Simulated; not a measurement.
CeIn3

```
Ce In
1.0
     4.69074    0.00000    0.00000
     0.00000    4.69074    0.00000
     0.00000    0.00000    4.69074
Ce In
1 3
Direct
  0.00000 0.00000 0.00000
  0.00000 0.50000 0.50000
  0.50000 0.00000 0.50000
  0.50000 0.50000 0.00000
```

Space group Pm-3m; the SCF solution may not be the lowest one; no Hubbard U on the f states and no spin–orbit coupling; spin-polarised.

Theory: DFT LDA, plane waves, PAW.

**What will maps of the valence pseudo-density and spin density show?**

Ce–In (3.32 Å): the density is about 0.15 e/Å³ at the midpoint.
The spin density sits on Ce: +0.6 μB in one cell of 4 atoms: parallel moments, as they must be, since the calculation's own cell holds one magnetic site. The cell of the calculation (4 atoms) carries 0.7 μB of net spin moment.

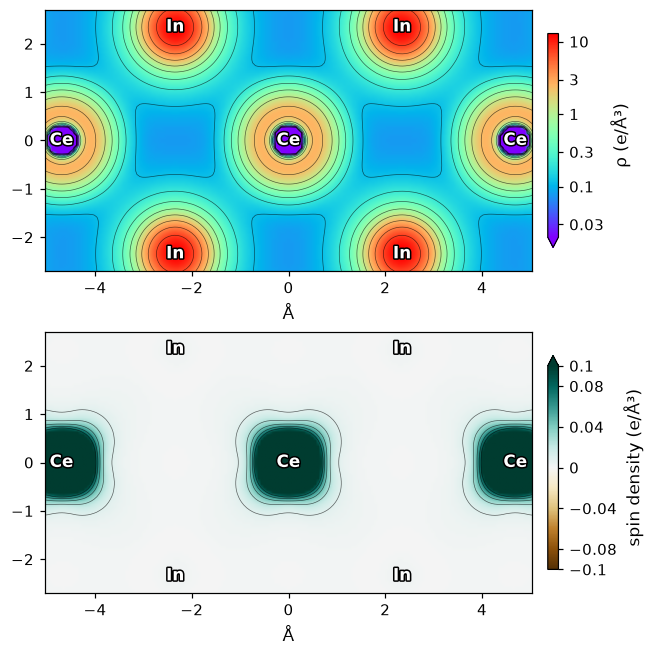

Computed valence pseudo-density and spin density on the (010) plane of the conventional cell, in this order. 

Cost: the run behind this (4 atoms in its input) took 27 s of wall time on one thread of Arm Neoverse V1. The host was shared, and the program was a development build.
